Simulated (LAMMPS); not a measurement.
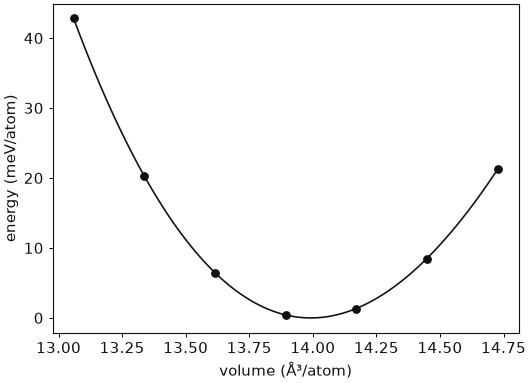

Method: interatomic potential or force field; energies at scaled volumes of the given cell, shape and fractions fixed unless a setting frees them, counted from the fit's minimum, third-order Birch-Murnaghan fit (LAMMPS 22 Jul 2025 update 4).

method MEAM; potentials library.meam.

Cell as given: a = 4.808 Å, b = 4.808 Å, c = 4.808 Å, α = 90.00°, β = 90.00°, γ = 90.00°; 8 atoms.

**Figure.** Energy against volume for V₃Pt, space group Pm-3n (No. 223).

A third-order Birch–Murnaghan fit gives V0 = 13.99 Å³/atom, B0 = 194 GPa and B′ = 4.6. The energy is 42.81 meV/atom at volume 13.06 Å³/atom and 21.23 meV/atom at 14.73 Å³/atom; the lowest computed point is at volume 13.89 Å³/atom (0.43 meV/atom).

Note: cross terms by mixing rule.

The LAMMPS run behind this took 0.09 s of wall time on one thread of Arm Neoverse V2. The command was `lmp -in in.lammps -log none -nocite`. The host was shared with other jobs, which can slow a run.
